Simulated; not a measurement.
# BP: infrared lines

BP in the hexagonal space group P6₃mc, a = 3.157 Å and c = 5.239 Å. Zone-centre modes computed with LDA by linear response. Each line is drawn with a width of 6 cm⁻¹, chosen for the plot; the lines are those of transverse modes, and the longitudinal ones of polar modes lie higher.

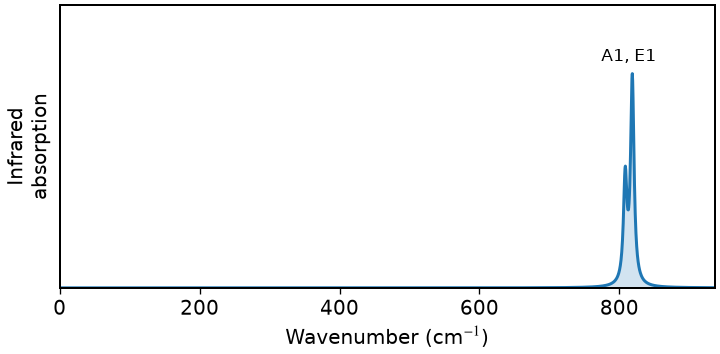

**At which wavenumber is the strongest infrared line?** 818.5 cm⁻¹.

**How many lines does the infrared spectrum show, counting those above 3 % of the strongest?** Two, although there are 9 optical modes at the zone centre.

| frequency (cm⁻¹) | modes | infrared (strongest = 100) |
| --- | --- | --- |
| 213.0 | 2 | 0 |
| 520.1 | 1 | 0 |
| 775.8 | 1 | 0 |
| 781.0 | 2 | 0 |
| 808.4 | 1 | 51 |
| 818.5 | 2 | 100 |

This is not the usual form of BP, which has the space group F4̄3m.

Run time: 20 s on 4 threads of Arm Neoverse V2, shared host (DFPT phonons, LDA, BP, 4 atoms, k-mesh 9×9×4, cutoff 420 eV).
